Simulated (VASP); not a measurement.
## BaSn5: structure and properties in VASP

Aim: relax BaSn5 with PBEsol, compute its properties on that cell and hold them against experiment. The steps: full relaxation (PBEsol), second relaxation, single point with fields (PBEsol), bands along the symmetry lines (PBEsol), total and projected DOS (PBEsol), zone-centre phonons (PBEsol), bands along the symmetry lines (PBEsol + SOC) and total energy, forces and stress (PBEsol), changed input. The start is a computed cell from the Materials Project.

Calculated with VASP 6.6.1; PBEsol; plane waves and PAW (Ba_sv, Sn_d), in the first sound run; inputs show where later runs differ.

Experimental background.

For BaSn5, hexagonal, AlB2-derived variant (ground flux-grown single crystals, protected from air, 300 K), “Physical properties of single crystalline BaSn5” (2012, arxiv:1201.5861) gives, by powder x-ray diffraction with Si internal standard: lattice constant a 5.368 ± 0.004 Å [room-temperature value; powder contains residual Sn flux]; lattice constant c 7.097 ± 0.004 Å [room-temperature value; powder contains residual Sn flux].

**1. Starting point**

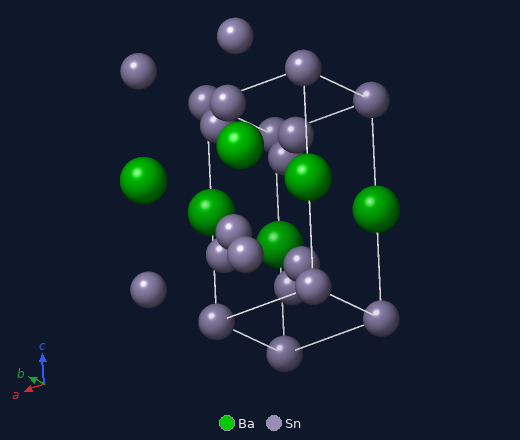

The starting structure, seen from a free direction (barium green, tin purple). 1×2×1 cells are drawn. Some periodic images of atoms are drawn too.

As a file:

```cif
data_structure
_symmetry_space_group_name_H-M 'P6/mmm'
_symmetry_Int_Tables_number 191
_cell_length_a 5.3873
_cell_length_b 5.3873
_cell_length_c 7.3131
_cell_angle_alpha 90.000
_cell_angle_beta 90.000
_cell_angle_gamma 120.000
_cell_volume 183.81
loop_
_atom_site_label
_atom_site_type_symbol
_atom_site_symmetry_multiplicity
_atom_site_Wyckoff_symbol
_atom_site_fract_x
_atom_site_fract_y
_atom_site_fract_z
_atom_site_occupancy
Ba1 Ba 1 b 0.00000 0.00000 0.50000 1
Sn1 Sn 4 h 0.66667 0.33333 0.79599 1
Sn2 Sn 1 a 0.00000 0.00000 0.00000 1
```

**2. Full relaxation (PBEsol)**

Properties are meant for the cell that this level of theory prefers, so cell and atoms are relaxed first (ISIF = 3) until forces and stress are small; EDIFFG sets the threshold. PBEsol restores the gradient expansion of exchange and is tuned for the cells of solids.

INCAR reads:

```
SYSTEM = BaSn5
PREC = Accurate
ENCUT = 400
EDIFF = 1E-06
NELM = 100
ISMEAR = 1
SIGMA = 0.2
LREAL = .FALSE.
ALGO = Normal
GGA = PS
NBANDS = 49
LORBIT = 11
LWAVE = .FALSE.
LCHARG = .FALSE.
KPAR = 4
IBRION = 2
NSW = 60
ISIF = 3
EDIFFG = -0.01
```

POSCAR reads:

```
BaSn5
1.0
    5.3873463238      0.0000000000      0.0000000000
   -2.6936731619      4.6655787754      0.0000000000
    0.0000000000      0.0000000000      7.3130572600
Ba Sn
1 5
Direct
    0.0000000000      0.0000000000      0.5000000000
    0.6666666700      0.3333333300      0.7959949600
    0.0000000000      0.0000000000      0.0000000000
    0.6666666700      0.3333333300      0.2040050400
    0.3333333300      0.6666666700      0.2040050400
    0.3333333300      0.6666666700      0.7959949600
```

KPOINTS reads:

```
Automatic mesh
0
Gamma
6 6 4
0 0 0
```

The projector-augmented-wave data sets are Ba_sv and Sn_d (PBE family, release 64).

Launch:

```bash
mpirun -np 4 vasp_std
```

Log:

```text
[banner, memory and clock lines left out]
running    4 mpi-ranks, on    1 nodes
 distrk:  each k-point on    1 cores,    4 groups
 distr:  one band on    1 cores,    1 groups

 POSCAR found type information on POSCAR BaSn
 POSCAR found :  2 types and       6 ions
|                                                                             |
|               ----> ADVICE to this user running VASP <----                  |
|                                                                             |
|     You enforced a specific xc type in the INCAR file but a different       |
|     [... a line on the potential file left out ...]
|     I HOPE YOU KNOW WHAT YOU ARE DOING!                                     |
|                                                                             |

 LDA part: xc-table for (Slater+PW92), standard interpolation
 POSCAR, INCAR and KPOINTS ok, starting setup
 FFT: planning ... GRIDC
 FFT: planning ... GRID_SOFT
 FFT: planning ... GRID
 WAVECAR not read
 entering main loop
       N       E                     dE             d eps       ncg     rms          rms(c)
DAV:   1     0.840091729704E+03    0.84009E+03   -0.33056E+04  2162   0.200E+03
DAV:   2     0.103209284250E+03   -0.73688E+03   -0.71666E+03  2090   0.570E+02
DAV:   3    -0.181509986849E+02   -0.12136E+03   -0.11772E+03  2495   0.204E+02
DAV:   4    -0.252690278295E+02   -0.71180E+01   -0.70215E+01  2609   0.527E+01
DAV:   5    -0.256114871468E+02   -0.34246E+00   -0.34201E+00  3088   0.977E+00    0.490E+00
DAV:   6    -0.254887920347E+02    0.12270E+00   -0.23200E-01  2746   0.425E+00    0.267E+00
DAV:   7    -0.254510928268E+02    0.37699E-01   -0.12468E-01  2587   0.291E+00    0.372E-01
DAV:   8    -0.254493078153E+02    0.17850E-02   -0.14118E-02  2633   0.103E+00    0.958E-02
DAV:   9    -0.254493933598E+02   -0.85545E-04   -0.99723E-04  2940   0.170E-01    0.406E-02
DAV:  10    -0.254494091261E+02   -0.15766E-04   -0.65521E-05  2906   0.405E-02    0.126E-02
DAV:  11    -0.254494098521E+02   -0.72598E-06   -0.61506E-06  2403   0.188E-02
   1 F= -.25449410E+02 E0= -.25448068E+02  d E =-.254494E+02
 curvature:   0.00 expect dE= 0.000E+00 dE for cont linesearch  0.000E+00
 trial: gam= 0.00000 g(F)=  0.205E-02 g(S)=  0.108E+00 ort = 0.000E+00 (trialstep = 0.100E+01)
 search vector abs. value=  0.110E+00
 bond charge predicted
       N       E                     dE             d eps       ncg     rms          rms(c)
DAV:   1    -0.273081893168E+02   -0.18588E+01   -0.41399E+01  2485   0.594E+01    0.731E+00
DAV:   2    -0.258613322053E+02    0.14469E+01   -0.33908E+00  2506   0.184E+01    0.325E+00
DAV:   3    -0.255110663442E+02    0.35027E+00   -0.10344E+00  2701   0.964E+00    0.617E-01
DAV:   4    -0.254987742159E+02    0.12292E-01   -0.68808E-02  2638   0.193E+00    0.238E-01
DAV:   5    -0.254975302380E+02    0.12440E-02   -0.59175E-03  2666   0.622E-01    0.124E-01
DAV:   6    -0.254973736292E+02    0.15661E-03   -0.91643E-04  2487   0.310E-01    0.401E-02
DAV:   7    -0.254973775831E+02   -0.39539E-05   -0.14406E-04  2661   0.993E-02    0.147E-02
DAV:   8    -0.254973776528E+02   -0.69678E-07   -0.13150E-05  2797   0.221E-02    0.679E-03
DAV:   9    -0.254973766520E+02    0.10008E-05   -0.16301E-06  1673   0.921E-03    0.112E-03
DAV:  10    -0.254973767334E+02   -0.81398E-07   -0.25342E-07  1152   0.431E-03
   2 F= -.25497377E+02 E0= -.25494884E+02  d E =-.479669E-01
[...]
3 F= -.25498641E+02 E0= -.25496171E+02  d E =-.492314E-01
[...]
4 F= -.25503374E+02 E0= -.25500745E+02  d E =-.473283E-02
[...]
5 F= -.25504928E+02 E0= -.25502154E+02  d E =-.628696E-02
[...]
6 F= -.25507926E+02 E0= -.25505191E+02  d E =-.299756E-02
[...]
7 F= -.25508698E+02 E0= -.25506044E+02  d E =-.377025E-02
[...]
8 F= -.25508699E+02 E0= -.25506050E+02  d E =-.377120E-02
 curvature:  -1.67 expect dE=-0.175E-03 dE for cont linesearch -0.625E-06
 ZBRENT: bracketing found
 ZBRENT: accuracy reached
 trial: gam= 0.07765 g(F)=  0.663E-05 g(S)=  0.981E-04 ort =-0.453E-04 (trialstep = 0.135E+01)
 search vector abs. value=  0.131E-03
 bond charge predicted
       N       E                     dE             d eps       ncg     rms          rms(c)
DAV:   1    -0.255119203307E+02   -0.32213E-02   -0.81042E-02  2475   0.267E+00    0.304E-01
DAV:   2    -0.255094181006E+02    0.25022E-02   -0.61154E-03  2462   0.810E-01    0.140E-01
DAV:   3    -0.255087504763E+02    0.66762E-03   -0.21252E-03  2683   0.441E-01    0.268E-02
DAV:   4    -0.255087412671E+02    0.92092E-05   -0.18771E-04  2608   0.114E-01    0.115E-02
DAV:   5    -0.255087419824E+02   -0.71528E-06   -0.14744E-05  2629   0.360E-02    0.677E-03
DAV:   6    -0.255087431618E+02   -0.11794E-05   -0.17857E-06  1532   0.126E-02    0.215E-03
DAV:   7    -0.255087435395E+02   -0.37764E-06   -0.49492E-07  1040   0.741E-03
   9 F= -.25508744E+02 E0= -.25506046E+02  d E =-.441393E-04
 trial-energy change:   -0.000044  1 .order   -0.000038   -0.000137    0.000061
 step:   0.9852(harm=  0.9356)  dis= 0.00033  next Energy=   -25.508752 (dE=-0.522E-04)
 reached required accuracy - stopping structural energy minimisation
```

Elapsed: 87 s, on 4 MPI ranks of Intel Xeon 6975P-C (Granite Rapids), shared host; peak memory 1.2 GiB.

The logs omit lines about the potential files and the build; timing stands in the text.

From OUTCAR (step 2):

```text
ion  position               nearest neighbor table
   1  0.000  0.000  0.500-   3 3.66   3 3.66   4 3.79   5 3.79   6 3.79   2 3.79   2 3.79   4 3.79
                             5 3.79   6 3.79   2 3.79   4 3.79   5 3.79   6 3.79
   2  0.667  0.333  0.796-   4 2.98   6 3.11   6 3.11   6 3.11   3 3.45   3 3.45   3 3.45   1 3.79
                             1 3.79   1 3.79
   3  0.000  0.000  0.000-   2 3.45   4 3.45   5 3.45   6 3.45   2 3.45   4 3.45   5 3.45   6 3.45
                             2 3.45   4 3.45   5 3.45   6 3.45   1 3.66   1 3.66
   4  0.667  0.333  0.204-   2 2.98   5 3.11   5 3.11   5 3.11   3 3.45   3 3.45   3 3.45   1 3.79
                             1 3.79   1 3.79
   5  0.333  0.667  0.204-   6 2.98   4 3.11   4 3.11   4 3.11   3 3.45   3 3.45   3 3.45   1 3.79
                             1 3.79   1 3.79
   6  0.333  0.667  0.796-   5 2.98   2 3.11   2 3.11   2 3.11   3 3.45   3 3.45   3 3.45   1 3.79
                             1 3.79   1 3.79

  LATTYP: Found a hexagonal cell.
 ALAT       =     5.3873463238
 C/A-ratio  =     1.3574507411

 Subroutine GETGRP returns: Found 24 space group operations
 (whereof 24 operations were pure point group operations)

The static configuration has the point symmetry D_6h.

 Found     21 irreducible k-points:

   k-points           NKPTS =     21   k-points in BZ     NKDIM =     21   number of bands    NBANDS=     49

   dimension x,y,z NGX =    36 NGY =   36 NGZ =   48
   dimension x,y,z NGXF=    72 NGYF=   72 NGZF=   96

   ENCUT  =  400.0 eV  29.40 Ry    5.42 a.u.   8.79  8.79 11.93*2*pi/ulx,y,z

   NELECT =      80.0000    total number of electrons

 k-points in reciprocal lattice and weights: Automatic mesh
   0.00000000  0.00000000  0.00000000       0.007
   0.16666667  0.00000000  0.00000000       0.042
   0.33333333  0.00000000  0.00000000       0.042
   0.50000000  0.00000000  0.00000000       0.021
   0.16666667  0.16666667  0.00000000       0.042
   0.33333333  0.16666667  0.00000000       0.083
   0.33333333  0.33333333  0.00000000       0.014
   0.00000000  0.00000000  0.25000000       0.014
   0.16666667  0.00000000  0.25000000       0.083
[...]
0.33333333  0.16666667  0.50000000       0.083
   0.33333333  0.33333333  0.50000000       0.014

 average (electrostatic) potential at core
       1 -33.2508       2 -99.8636       3 -99.8067       4 -99.8636       5 -99.8636
       6 -99.8636

 E-fermi :   6.7625

 k-point     1 :       0.0000    0.0000    0.0000
  band No.  band energies     occupation
    ...
     37       4.0530      2.00000
     38       5.0791      2.00000
     39       5.0791      2.00000
     40       6.0288      2.00000
     41       6.0288      2.00000
     42       6.8927      0.11673
     43       7.2728     -0.00184
     44       7.2728     -0.00183
     45       7.4948     -0.00000
     46       9.0375     -0.00000
    ...

 k-point     2 :       0.1667    0.0000    0.0000
  band No.  band energies     occupation
    ...
     37       4.7403      2.00000
     38       5.4763      2.00000
     39       5.9051      2.00000
     40       6.0535      2.00001
     41       6.0589      2.00001
     42       6.8594      0.27715
     43       7.4838     -0.00000
     44       8.1700     -0.00000
     45       8.9624     -0.00000
     46       9.3585     -0.00000
    ...

 k-point     3 :       0.3333    0.0000    0.0000
  band No.  band energies     occupation
    ...
     36       3.4321      2.00000
     37       4.9128      2.00000
     38       5.1782      2.00000
     39       5.8321      2.00000
     40       6.3224      2.00794
     41       7.2944     -0.00110
     42       8.9336     -0.00000
     43       8.9717     -0.00000
     44       9.4661     -0.00000
     45       9.7246     -0.00000
    ...

  Total        0.0366272      0.0366272      0.0321255     -0.0000000     -0.0000000      0.0000000
  in kB        0.3340120      0.3340120      0.2929602     -0.0000000     -0.0000000      0.0000000
  external PRESSURE =       0.3203280 kB  Pullay stress =       0.0000000 kB

  energy-cutoff  :      400.00
  volume of cell :      175.69
      direct lattice vectors                 reciprocal lattice vectors
     5.360542692  0.000000000  0.000000000     0.186548276  0.107703698  0.000000000
    -2.680271346  4.642366150 -0.000000000    -0.000000000  0.215407395  0.000000000
    -0.000000000 -0.000000000  7.059983795    -0.000000000  0.000000000  0.141643385

 POSITION                                       TOTAL-FORCE (eV/Angst)
 -----------------------------------------------------------------------------------
     -2.68027      4.64237      3.52999        -0.000000      0.000000     -0.000000
      2.68027      1.54746      5.59654         0.000000      0.000000     -0.001451
     -2.68027      4.64237     -0.00000        -0.000000      0.000000     -0.000000
      2.68027      1.54746      1.46344        -0.000000     -0.000000      0.001451
     -0.00000      3.09491      1.46344        -0.000000     -0.000000      0.001451
     -0.00000      3.09491      5.59654         0.000000      0.000000     -0.001451
 -----------------------------------------------------------------------------------
    total drift:                               -0.000000      0.000000      0.000000

  FREE ENERGIE OF THE ION-ELECTRON SYSTEM (eV)
  ---------------------------------------------------
  free  energy   TOTEN  =       -25.5087435395 eV

  energy  without entropy=      -25.5006507150  energy(sigma->0) =      -25.50604593

 reached required accuracy - stopping structural energy minimisation

 total charge
# of ion       s       p       d       tot
------------------------------------------
    1        2.001   5.563   0.380   7.944
    2        1.231   1.042   9.974  12.247
    3        1.295   0.927   9.968  12.189
    4        1.231   1.042   9.974  12.247
    5        1.231   1.042   9.974  12.247
    6        1.231   1.042   9.974  12.247
--------------------------------------------------
tot          8.218  10.660  50.242  69.121

[... 3 further parts left out ...]
```

CONTCAR:

```
BaSn5
   1.00000000000000
     5.3605426924894859    0.0000000000000000    0.0000000000000000
    -2.6802713462447429    4.6423661497713535   -0.0000000000000000
    -0.0000000000000000   -0.0000000000000000    7.0599837951474891
  Ba              Sn
     1     5
Direct
     0.0000000000000000    1.0000000000000000    0.5000000000000000
     0.6666666699999979    0.3333333300000021    0.7927131612617102
     0.0000000000000000    1.0000000000000000    0.0000000000000000
     0.6666666699999979    0.3333333300000021    0.2072868387382898
     0.3333333300000021    0.6666666699999979    0.2072868387382898
     0.3333333300000021    0.6666666699999979    0.7927131612617102
```

The k-mesh is coarse for a metal. Harder data sets than Ba_sv exist (the GW ones), and pressures, volumes and forces can shift noticeably with them. The PAW data sets were made with PBE, which is usual practice but a small mismatch for other functionals. The run keeps the 24 symmetry operations of its start, so it cannot find a distortion of lower symmetry.

The steps of the relaxation:

```
step  energy less that of the first step (eV)  largest force (eV/Å)  pressure (GPa)  volume (Å³)
   1                                   0.0000                0.1030           -1.64       183.81
   2                                  -0.0480                0.1580            0.44       175.60
   3                                  -0.0492                0.1166            0.13       176.69
   4                                  -0.0540                0.1122            0.00       176.82
   5                                  -0.0555                0.1082           -0.11       176.94
   6                                  -0.0585                0.0445           -0.08       176.44
   7                                  -0.0593                0.0034           -0.05       176.04
   8                                  -0.0593                0.0059           -0.05       176.02
   9                                  -0.0593                0.0015            0.03       175.69
```

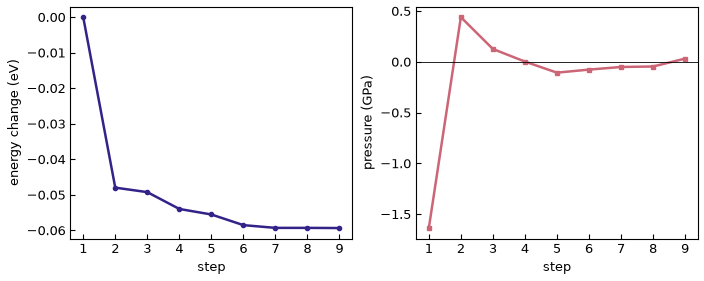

Energy and pressure along the relaxation.

```
conventional cell, symmetrised  before  after  change
                         a (Å)   5.387  5.361  -0.5 %
                         b (Å)   5.387  5.361  -0.5 %
                         c (Å)   7.313  7.060  -3.5 %
              volume (Å³/atom)   30.64  29.28  -4.4 %
```

The atoms that moved most (Å, as changes of fractional coordinates times the final cell):

```
atom     dx     dy      dz  length
 Sn2  0.000  0.000  -0.023   0.023
 Sn4  0.000  0.000   0.023   0.023
 Sn5  0.000  0.000   0.023   0.023
 Sn6  0.000  0.000  -0.023   0.023
```

The relaxed structure:

```xyz
6
Lattice="5.3605 0.0000 0.0000 -2.6803 4.6424 0.0000 0.0000 0.0000 7.0600" Properties=species:S:1:pos:R:3 pbc="T T T"
Ba    0.0000    0.0000    3.5300
Sn    2.6803    1.5475    5.5965
Sn    0.0000    0.0000    0.0000
Sn    2.6803    1.5475    1.4634
Sn    0.0000    3.0949    1.4634
Sn    0.0000    3.0949    5.5965
```

This step gave:

| Item | Value |
| --- | --- |
| electrons | 80 |
| bands | 49 |
| irreducible k-points | 21 |
| symmetry operations | 24 |
| free energy (TOTEN) | -25.51 eV |
| energy at zero smearing | -25.51 eV |
| Fermi energy | 6.763 eV |
| pressure | 0.03203 GPa |
| metallic | yes |
| SCF cycles over all ionic steps | 68 |

It ends with a largest force of 0.001 eV/Å and a pressure of 0.03 GPa.

(Part 1 of 6 ends here.)

[Lines on the potential files, build, host, timing and source positions are cut from VASP's logs without a mark.]

[Logs are printed without paths, hosts, clocks, repeated set-up lines and the standing remarks that a program may print on its own settings, such as how far it seeks lower states.]

[Hosts, paths, dates, database ids (printed as entryN), source tags and the programs' standing remarks are cut or masked in the printed files.]

[A measured line is paired with the nearest computed mode of its activity, which favours agreement.]

[In band tables of VASP the shares of atoms and orbitals are scaled to a sum of 1 inside the atoms' spheres.]
